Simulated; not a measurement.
# CdS: band gap under strain

Hawleyite (CdS) (space group F4̄3m, No. 216), a = 5.926 Å. The crystal was stretched or squeezed along [110] and left free in the directions perpendicular to that; bands by Quantum ESPRESSO with PBE. The gap is that between the band edges, searched over the whole zone.

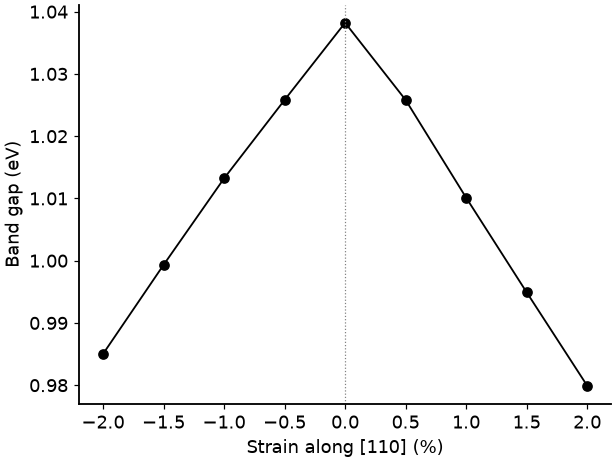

Strain of either sign narrows the gap from its 1.04 eV at rest: compression by 25 meV per percent, stretching by 25 meV per percent, taken from the steps next to rest. The kink at zero comes from the cubic symmetry: levels that coincide at rest part under strain, and one of them always moves into the gap. Gaps from PBE tend to fall short of measured ones. Spin–orbit coupling is left out. CdS usually takes another structure.

Unless a measurement is named, the values are calculated.

Wall times in the study that this comes from, which may hold more runs than are used here (Quantum ESPRESSO's pw.x, PBE, CdS, 2 atoms, cutoff 102 Ry), all on 4 MPI ranks of Arm Neoverse V2, shared host:

| run | k-mesh | dense mesh | runs | wall time |
| --- | --- | --- | --- | --- |
| SCF | 6×6×6 | – | 3 | 7.5 to 9.1 s each |
| cell relaxation | 6×6×6 | – | 1 | 45 s |
| relaxation of atoms | 6×6×6 | – | 22 | 23 to 96 s each |
| states at fixed density | 8×8×8 | 8×8×8 | 9 | 33 to 36 s each |
| bands at fixed density | – | – | 18 | 32 to 40 s each |

Each time is that of one step. Some steps read the files of earlier runs, which need not all be listed here.

[This study's Quantum ESPRESSO runs used version 7.5.]
